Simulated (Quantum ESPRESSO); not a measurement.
# Angle-resolved view of monolayer T-HfS2, strain -2 %, part 3 of 3

Wanted: the bands by layer, the work function or ionisation potential, and valence spectra of monolayer T-HfS2, strain -2 %. Spin–orbit coupling is left out of the bands unless a step names it.

Quantum ESPRESSO 7.5; DFT, PBEsol, plane waves, ultrasoft GBRV pseudopotentials, scalar-relativistic.

So far, gap on the k-mesh (eV): step 2 (relaxing the atoms) 1.04; step 3 (self-consistent run) 1.05.

### Step 5. Bands by layer

The bands are solved at chosen points on the fixed potential, and their plane-wave coefficients give each state's share by layer.

Input file bands.in:

```
&control
  calculation = 'bands'
  prefix = 'pes'
  outdir = './tmp'
  pseudo_dir = './pp'
  verbosity = 'high'
/
&system
  ibrav = 0
  nat = 3
  ntyp = 2
  ecutwfc = 40.0
  ecutrho = 200.0
  occupations = 'smearing'
  nbnd = 20
  smearing = 'fd'
  degauss = 0.00147
/
&electrons
  conv_thr = 1.8e-08
  mixing_beta = 0.3
  electron_maxstep = 120
  mixing_mode = 'local-TF'
  diago_full_acc = .true.
/
ATOMIC_SPECIES
S 32.0600 s_pbesol_v1.4.uspp.F.UPF
Hf 178.4900 hf_pbesol_v1.uspp.F.UPF
CELL_PARAMETERS angstrom
 3.566870820 0.000000000 0.000000000
 -1.783435410 3.088999300 0.000000000
 0.000000000 0.000000000 17.858804990
ATOMIC_POSITIONS crystal
S 0.333333330 0.666666670 0.581390940
Hf 0.000000000 0.000000000 0.500000000
S 0.666666670 0.333333330 0.418609060
K_POINTS crystal
48
 0.33333333 0.33333333 0.00000000 1
 0.31666667 0.31666667 0.00000000 1
 0.30000000 0.30000000 0.00000000 1
 0.28333333 0.28333333 0.00000000 1
 0.26666667 0.26666667 0.00000000 1
 0.25000000 0.25000000 0.00000000 1
 ! [... 40 more points ...]
 0.36666667 0.26666667 0.00000000 1
 0.35000000 0.30000000 0.00000000 1
```

Command:

```console
> OMP_NUM_THREADS=1 mpirun -n 4 pw.x -nk 4 -in bands.in > bands.out
```

Log:

```text
[banner, memory and clock lines left out]
Program PWSCF v.7.5 starts

          URL

     Atomic positions and unit cell read from directory:
     ./tmp/pes.save/

     Message from routine setup:
     using ibrav=0 with symmetry is DISCOURAGED, use correct ibrav instead

     G-vector sticks info

     bravais-lattice index     =            0
     lattice parameter (alat)  =       6.7404  a.u.
     unit-cell volume          =    1327.8658 (a.u.)^3
     number of atoms/cell      =            3
     number of atomic types    =            2
     number of electrons       =        24.00
     number of Kohn-Sham states=           20
     kinetic-energy cutoff     =      40.0000  Ry
     charge density cutoff     =     200.0000  Ry
     Exchange-correlation= SLA  PW   PSX  PSC
                           (   1   4  10   8   0   0   0)

     celldm(1)=   6.740409  celldm(2)=   0.000000  celldm(3)=   0.000000
     celldm(4)=   0.000000  celldm(5)=   0.000000  celldm(6)=   0.000000

     crystal axes: (cart. coord. in units of alat)
               a(1) = (   1.000000   0.000000   0.000000 )
               a(2) = (  -0.500000   0.866025   0.000000 )
               a(3) = (   0.000000   0.000000   5.006855 )

     reciprocal axes: (cart. coord. in units 2 pi/alat)
               b(1) = (  1.000000  0.577351 -0.000000 )
               b(2) = (  0.000000  1.154701  0.000000 )
               b(3) = (  0.000000 -0.000000  0.199726 )

     PseudoPot. # 1 for S  read from file:
     ./pp/s_pbesol_v1.4.uspp.F.UPF
     Pseudo is Ultrasoft + core correction, Zval =  6.0
     Generated by new atomic code, or converted to UPF format
     Using radial grid of  907 points,  6 beta functions with:
                l(1) =   0
                l(2) =   0
                l(3) =   1
                l(4) =   1
                l(5) =   2
                l(6) =   2
     Q(r) pseudized with  8 coefficients,  rinner =    1.300   1.300   1.300
                                                       1.300   1.300

     PseudoPot. # 2 for Hf read from file:
     ./pp/hf_pbesol_v1.uspp.F.UPF
     Pseudo is Ultrasoft + core correction, Zval = 12.0
     Generated by new atomic code, or converted to UPF format
     Using radial grid of  921 points,  8 beta functions with:
                l(1) =   0
                l(2) =   0
                l(3) =   0
                l(4) =   1
                l(5) =   1
                l(6) =   2
                l(7) =   2
                l(8) =   3
     Q(r) pseudized with  6 coefficients,  rinner =    1.200   1.200   1.200
                                                       1.200   1.200   1.200
                                                       1.200

     atomic species   valence    mass     pseudopotential
     S                 6.00    32.06000     S ( 1.00)
     Hf               12.00   178.49000     Hf( 1.00)

     12 Sym. Ops., with inversion, found

                                    s                        frac. trans.

      isym =  1     identity

 cryst.   s( 1) = (     1          0          0      )
                  (     0          1          0      )
                  (     0          0          1      )

 cart.    s( 1) = (  1.0000000  0.0000000  0.0000000 )
                  (  0.0000000  1.0000000  0.0000000 )
                  (  0.0000000  0.0000000  1.0000000 )

      isym =  2     180 deg rotation - cart. axis [1,0,0]

 cryst.   s( 2) = (     1          0          0      )
                  (    -1         -1          0      )
                  (     0          0         -1      )

 cart.    s( 2) = (  1.0000000  0.0000000  0.0000000 )
                  (  0.0000000 -1.0000000  0.0000000 )
                  (  0.0000000  0.0000000 -1.0000000 )

      isym =  3     120 deg rotation - cryst. axis [0,0,1]

 cryst.   s( 3) = (     0          1          0      )
                  (    -1         -1          0      )
                  (     0          0          1      )

 cart.    s( 3) = ( -0.5000000 -0.8660258  0.0000000 )
                  (  0.8660250 -0.5000000  0.0000000 )
                  (  0.0000000  0.0000000  1.0000000 )

      isym =  4     120 deg rotation - cryst. axis [0,0,-1]

 cryst.   s( 4) = (    -1         -1          0      )
                  (     1          0          0      )
                  (     0          0          1      )

 cart.    s( 4) = ( -0.5000000  0.8660258  0.0000000 )
                  ( -0.8660250 -0.5000000  0.0000000 )
                  (  0.0000000  0.0000000  1.0000000 )

      isym =  5     180 deg rotation - cryst. axis [0,1,0]

 cryst.   s( 5) = (    -1         -1          0      )
[...]
cart.    s( 5) = ( -0.5000000 -0.8660258  0.0000000 )
[...]
isym =  6     180 deg rotation - cryst. axis [1,1,0]

 cryst.   s( 6) = (     0          1          0      )
[...]
cart.    s( 6) = ( -0.5000000  0.8660258  0.0000000 )
[...]
isym =  7     inversion

 cryst.   s( 7) = (    -1          0          0      )
[...]
cart.    s( 7) = ( -1.0000000  0.0000000  0.0000000 )
[...]
isym =  8     inv. 180 deg rotation - cart. axis [1,0,0]

 cryst.   s( 8) = (    -1          0          0      )
[...]
cart.    s( 8) = ( -1.0000000  0.0000000  0.0000000 )
[...]
isym =  9     inv. 120 deg rotation - cryst. axis [0,0,1]

 cryst.   s( 9) = (     0         -1          0      )
[...]
cart.    s( 9) = (  0.5000000  0.8660258  0.0000000 )
[...]
isym = 10     inv. 120 deg rotation - cryst. axis [0,0,-1]

 cryst.   s(10) = (     1          1          0      )
[...]
cart.    s(10) = (  0.5000000 -0.8660258  0.0000000 )
[...]
isym = 11     inv. 180 deg rotation - cryst. axis [0,1,0]

 cryst.   s(11) = (     1          1          0      )
                  (     0         -1          0      )
                  (     0          0          1      )

 cart.    s(11) = (  0.5000000  0.8660258  0.0000000 )
                  (  0.8660250 -0.5000000  0.0000000 )
                  (  0.0000000  0.0000000  1.0000000 )

      isym = 12     inv. 180 deg rotation - cryst. axis [1,1,0]

 cryst.   s(12) = (     0         -1          0      )
                  (    -1          0          0      )
                  (     0          0          1      )

 cart.    s(12) = (  0.5000000 -0.8660258  0.0000000 )
                  ( -0.8660250 -0.5000000  0.0000000 )
                  (  0.0000000  0.0000000  1.0000000 )

   Cartesian axes

     site n.     atom                  positions (alat units)
[...]
k(    8) = (   0.2166667   0.3752779   0.0000000), wk =   0.0416667
        k(    9) = (   0.2000000   0.3464103   0.0000000), wk =   0.0416667
        k(   10) = (   0.1833333   0.3175428   0.0000000), wk =   0.0416667
        k(   11) = (   0.1666667   0.2886753   0.0000000), wk =   0.0416667
        k(   12) = (   0.1500000   0.2598077   0.0000000), wk =   0.0416667
        k(   13) = (   0.1333333   0.2309402   0.0000000), wk =   0.0416667
        k(   14) = (   0.1166667   0.2020727   0.0000000), wk =   0.0416667
        k(   15) = (   0.1000000   0.1732052   0.0000000), wk =   0.0416667
        k(   16) = (   0.0833333   0.1443376   0.0000000), wk =   0.0416667
[...]
cryst. coord.
[...]
k(   41) = (   0.4666667   0.0666667   0.0000000), wk =   0.0416667
        k(   42) = (   0.4500000   0.1000000   0.0000000), wk =   0.0416667
        k(   43) = (   0.4333333   0.1333333   0.0000000), wk =   0.0416667
        k(   44) = (   0.4166667   0.1666667   0.0000000), wk =   0.0416667
        k(   45) = (   0.4000000   0.2000000   0.0000000), wk =   0.0416667
        k(   46) = (   0.3833333   0.2333333   0.0000000), wk =   0.0416667
        k(   47) = (   0.3666667   0.2666667   0.0000000), wk =   0.0416667
        k(   48) = (   0.3500000   0.3000000   0.0000000), wk =   0.0416667

     Dense  grid:    63511 G-vectors     FFT dimensions: (  32,  32, 160)

     Smooth grid:    45453 G-vectors     FFT dimensions: (  27,  27, 135)

     Dynamical RAM for                 wfc:       1.73 MB

     Dynamical RAM for     wfc (w. buffer):       1.73 MB

     Dynamical RAM for           str. fact:       1.94 MB

     Dynamical RAM for           local pot:       0.00 MB

     Dynamical RAM for          nlocal pot:       5.37 MB

     Dynamical RAM for                qrad:       5.45 MB

     Dynamical RAM for          rho,v,vnew:       6.66 MB

     Dynamical RAM for           G-vectors:       3.98 MB

     Dynamical RAM for          h,s,v(r/c):       0.07 MB

     Dynamical RAM for          <psi|beta>:       0.02 MB

     Dynamical RAM for                 psi:       3.46 MB

     Dynamical RAM for                hpsi:       3.46 MB

     Dynamical RAM for                spsi:       3.46 MB

     Dynamical RAM for      wfcinit/wfcrot:       3.47 MB

     Dynamical RAM for           addusdens:      92.79 MB

     Check: negative core charge=   -0.000015

     The potential is recalculated from file :
     ./tmp/pes.save/charge-density

     negative rho (up, down):  1.118E-01 0.000E+00
     Starting wfcs are   21 randomized atomic wfcs

     Band Structure Calculation
     Davidson diagonalization with overlap

     Computing kpt #:     1  of    12 on this pool

     Computing kpt #:     2  of    12 on this pool

     Computing kpt #:     3  of    12 on this pool

     Computing kpt #:     4  of    12 on this pool

     Computing kpt #:     5  of    12 on this pool

     Computing kpt #:     6  of    12 on this pool

     Computing kpt #:     7  of    12 on this pool

     Computing kpt #:     8  of    12 on this pool

     Computing kpt #:     9  of    12 on this pool

     Computing kpt #:    10  of    12 on this pool

     Computing kpt #:    11  of    12 on this pool

     Computing kpt #:    12  of    12 on this pool

     ethr =  7.50E-11,  avg # of iterations = 61.5

     End of band structure calculation

          k = 0.3333 0.5774 0.0000 (  5661 PWs)   bands (ev):

   -63.4772 -32.2302 -32.2302 -32.1369 -13.1760 -13.1760  -5.6205  -5.3532
    -5.3532  -3.7204  -3.7204  -3.6278   1.1169   1.9076   1.9076   4.3168
     4.3168   6.2532   7.3324   7.5981

          k = 0.3167 0.5485 0.0000 (  5673 PWs)   bands (ev):

   -63.4772 -32.2417 -32.2175 -32.1371 -13.2031 -13.1567  -5.7073  -5.3558
    -5.2356  -3.7920  -3.7238  -3.5549   1.0912   1.7895   2.0539   4.1074
     4.5462   6.2484   7.1457   7.4562

          k = 0.3000 0.5196 0.0000 (  5675 PWs)   bands (ev):

   -63.4773 -32.2506 -32.2045 -32.1378 -13.2284 -13.1567  -5.8187  -5.3506
    -5.0470  -3.8788  -3.7538  -3.4415   1.0427   1.6688   2.2244   3.9231
     4.7921   6.2346   6.8746   7.2110

          k = 0.2833 0.4907 0.0000 (  5671 PWs)   bands (ev):

   -63.4775 -32.2565 -32.1915 -32.1388 -13.2513 -13.1786  -5.8903  -5.3420
    -4.8536  -3.9441  -3.8118  -3.3160   0.9921   1.5483   2.3785   3.7822
     5.0284   6.2111   6.6046   6.9269

          k = 0.2667 0.4619 0.0000 (  5677 PWs)   bands (ev):

   -63.4778 -32.2591 -32.1788 -32.1404 -13.2711 -13.2240  -5.9124  -5.3341
    -4.6704  -3.9775  -3.8951  -3.1816   0.9416   1.4300   2.4952   3.6889
     5.2076   6.1672   6.3720   6.6566

          k = 0.2500 0.4330 0.0000 (  5663 PWs)   bands (ev):

   -63.4782 -32.2581 -32.1664 -32.1423 -13.2925 -13.2875  -5.8836  -5.3300
    -4.5099  -3.9947  -3.9726  -3.0409   0.8872   1.3157   2.5745   3.6233
     5.2470   6.0575   6.2327   6.4506

          k = 0.2333 0.4041 0.0000 (  5661 PWs)   bands (ev):

   -63.4787 -32.2536 -32.1553 -32.1439 -13.3825 -13.3003  -5.8065  -5.3297
    -4.3995  -4.0825  -3.9268  -2.8966   0.8265   1.2069   2.6310   3.5513
     5.1037   5.8330   6.1747   6.3506

          k = 0.2167 0.3753 0.0000 (  5653 PWs)   bands (ev):

   -63.4793 -32.2456 -32.1512 -32.1394 -13.4909 -13.3095  -5.6877  -5.3303
    -4.4045  -4.0888  -3.8415  -2.7530   0.7623   1.1058   2.6725   3.4568
     4.8488   5.5499   6.0640   6.2994

          k = 0.2000 0.3464 0.0000 (  5655 PWs)   bands (ev):

[...]
4.5532   5.2599   5.8534   6.1986

          k = 0.1833 0.3175 0.0000 (  5653 PWs)   bands (ev):

[...]
4.2515   4.9812   5.5933   6.0097

          k = 0.1667 0.2887 0.0000 (  5661 PWs)   bands (ev):

[...]
3.9643   4.7202   5.3245   5.7853

          k = 0.1500 0.2598 0.0000 (  5673 PWs)   bands (ev):

[...]
3.7088   4.4800   5.0662   5.5529

          k = 0.1333 0.2309 0.0000 (  5669 PWs)   bands (ev):

[...]
3.5022   4.2622   4.8268   5.3204

          k = 0.1167 0.2021 0.0000 (  5657 PWs)   bands (ev):

[...]
3.5981   4.0695   4.6097   5.0890

          k = 0.1000 0.1732 0.0000 (  5677 PWs)   bands (ev):

[...]
3.6767   3.9142   4.4163   4.8591

          k = 0.0833 0.1443 0.0000 (  5667 PWs)   bands (ev):

[...]
3.6593   3.8675   4.2471   4.6349

[...]
k = 0.4667 0.3464 0.0000 (  5706 PWs)   bands (ev):

[...]
4.6942   4.7945   5.9876   6.7794

          k = 0.4500 0.3753 0.0000 (  5690 PWs)   bands (ev):

[...]
4.7724   5.0092   6.0168   7.0071

          k = 0.4333 0.4041 0.0000 (  5678 PWs)   bands (ev):

[...]
4.8575   5.2935   6.0573   7.2453

          k = 0.4167 0.4330 0.0000 (  5680 PWs)   bands (ev):

[...]
4.9192   5.6214   6.1070   7.2879

          k = 0.4000 0.4619 0.0000 (  5670 PWs)   bands (ev):

   -63.4776 -32.2747 -32.1715 -32.1391 -13.3643 -13.0672  -6.2373  -5.2214
    -4.4723  -4.0086  -3.8123  -3.2639   0.5130   2.1468   2.2680   3.8984
     4.9249   5.9772   6.1585   7.3076

          k = 0.3833 0.4907 0.0000 (  5677 PWs)   bands (ev):

   -63.4774 -32.2650 -32.1868 -32.1382 -13.3093 -13.0927  -6.0760  -5.2734
    -4.7361  -3.9402  -3.8019  -3.3475   0.7400   2.0006   2.2015   3.9040
     4.8558   6.2018   6.3493   7.3884

          k = 0.3667 0.5196 0.0000 (  5673 PWs)   bands (ev):

   -63.4773 -32.2542 -32.2021 -32.1375 -13.2567 -13.1199  -5.9016  -5.3131
    -5.0006  -3.8634  -3.7695  -3.4468   0.9378   1.8855   2.1184   3.9809
     4.7166   6.2314   6.7268   7.5074

          k = 0.3500 0.5485 0.0000 (  5675 PWs)   bands (ev):

   -63.4772 -32.2425 -32.2168 -32.1371 -13.2108 -13.1480  -5.7265  -5.3396
    -5.2324  -3.7801  -3.7383  -3.5530   1.0738   1.8426   2.0189   4.1229
     4.5283   6.2480   7.0922   7.6026

     XML data file, pseudopotentials, collected wavefunctions

                                        0.00s GPU  (     853 calls)
```

It took 24 s on 4 MPI ranks of Arm Neoverse V2, shared host.

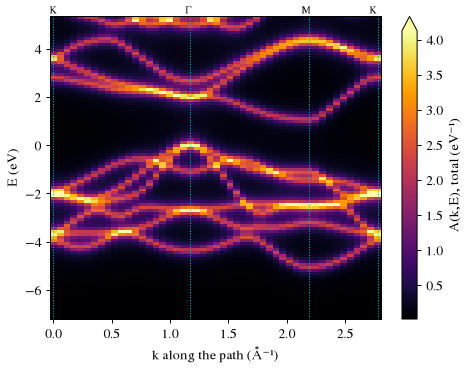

A(k,E), total over k along the path and E. Zero: valence-band maximum.

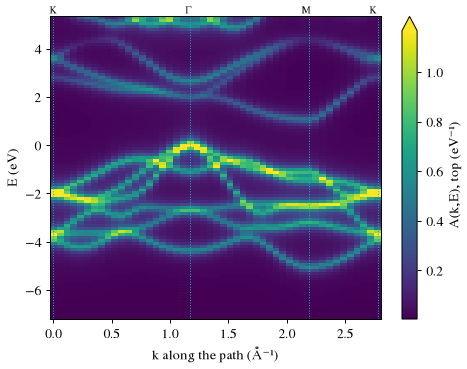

A(k,E), top over k along the path and E. Zero: valence-band maximum.

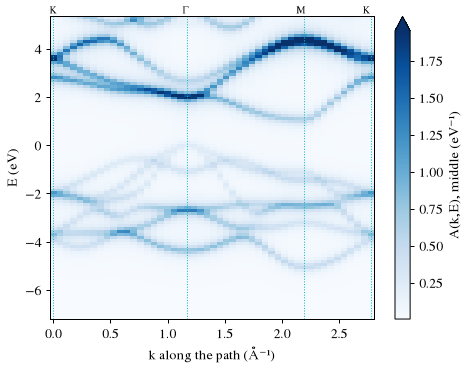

A(k,E), middle over k along the path and E. Zero: valence-band maximum.

Peaks of A(k,E) at the labelled points: for each region the eleven nearest the zero at most, each over 6 % of that point's highest, and the highest may be left out; weight and spread sum the levels within three half widths or 0.3 eV, so near peaks share levels. Peaks of the spectral function, the first 40 of 53 rows:

```csv
point,weight on,E (eV),A (1/eV),weight near the peak,rms spread of levels (eV)
K,total,-3.66,4.817,3,0.126
K,total,-2,5.946,3,0.044
K,total,2.82,2.288,1,0
K,total,3.6,4.337,2,0
K,top,-3.66,1.284,0.818,0.128
K,top,-1.98,1.807,0.924,0.045
K,top,2.82,0.216,0.09,0
K,top,3.6,0.605,0.28,0
K,middle,-3.66,0.901,0.531,0.12
K,middle,-2.02,1.248,0.598,0.027
K,middle,2.82,1.237,0.544,0
K,middle,3.6,2.267,1.047,0
Γ,total,-4.36,2.169,1,0
Γ,total,-2.7,4.293,2,0
Γ,total,-1.08,2.26,1,0
Γ,total,0,4.338,2,0
Γ,total,2,4.397,2,0
Γ,total,2.68,2.368,1,0
Γ,total,4.98,2.532,1,0
Γ,top,-4.36,0.545,0.252,0
Γ,top,-2.7,0.832,0.385,0
Γ,top,-1.08,0.638,0.282,0
Γ,top,0,1.542,0.717,0
Γ,top,2,0.395,0.168,0
Γ,top,2.68,0.523,0.232,0
Γ,top,4.98,0.628,0.247,0
Γ,middle,-4.36,0.81,0.376,0
Γ,middle,-2.7,1.401,0.655,0
Γ,middle,-1.08,0.356,0.157,0
Γ,middle,0,0.229,0.096,0
Γ,middle,2,2.236,1.04,0
Γ,middle,2.66,0.578,0.221,0
M,total,-5.02,2.157,1,0
M,total,-3.22,2.355,1,0
M,total,-2.52,4.408,2,0.005
M,total,-1.42,2.558,2,0.178
M,total,-1.08,2.524,2,0.178
M,total,1.06,2.157,1,0
M,total,4.34,3.634,2,0.064
M,top,-5.02,0.543,0.251,0
```

States with weight above 0.08 nearest the zero at K of the zone, within the window kept, -5.0 to 5.4 eV (levels that the program groups as degenerate share a row):

```csv
E (eV),"weight, total","weight, top","weight, middle"
-3.92,1.00,0.29,0.15
-3.66,2.00,0.53,0.38
-2.02,2.00,0.55,0.54
-1.93,1.00,0.37,0.06
2.81,1.00,0.09,0.54
3.60,2.00,0.28,1.05
```

States with weight above 0.08 nearest the zero at Γ of the zone, within the window kept, -5.0 to 5.4 eV (levels that the program groups as degenerate share a row):

```csv
E (eV),"weight, total","weight, top","weight, middle"
-4.36,1.00,0.25,0.38
-2.69,2.00,0.39,0.66
-1.08,1.00,0.28,0.16
0.00,2.00,0.72,0.10
2.00,2.00,0.17,1.04
2.67,1.00,0.23,0.22
4.96,1.00,0.25,0.04
```

States with weight above 0.08 nearest the zero at M of the zone, within the window kept, -5.0 to 5.4 eV (levels that the program groups as degenerate share a row):

```csv
E (eV),"weight, total","weight, top","weight, middle"
-5.03,1.00,0.25,0.23
-3.22,1.00,0.33,0.14
-2.53,1.00,0.26,0.17
-2.52,1.00,0.27,0.28
-1.43,1.00,0.30,0.20
-1.07,1.00,0.33,0.10
1.05,1.00,0.20,0.31
4.27,1.00,0.02,0.81
4.40,1.00,0.04,0.69
```

### Step 6. Outcome

```json
{
  "ionisation potential": "6.27 eV",
  "electron affinity (Kohn–Sham)": "5.22 eV"
}
```

**Reading.** The valence top of monolayer T-HfS2, strain -2 % lies 6.27 eV below the vacuum and the lowest empty level 5.22 eV. The gap on the path is indirect, from Γ to M. The structure comes from a computed Materials Project entry, not from a measurement. The strain counts from the parent's lattice, not from this functional's own. Spin–orbit coupling is left out, which matters for the heavy atoms here. The affinity uses the Kohn–Sham gap, which is too small, so the true affinity is lower and the true ionisation potential usually higher.

[Logs are printed without paths, hosts, clocks, repeated set-up lines and the standing remarks that a program may print on its own settings, such as how far it seeks lower states.]

[Hosts, paths, dates, database ids (printed as entryN), source tags and the programs' standing remarks are cut or masked in the printed files.]

[Maps of the electrostatic potential energy from the unnamed code leave out the sawtooth potential of an applied field or a dipole correction, so their vacuum need not be flat; work functions include it.]
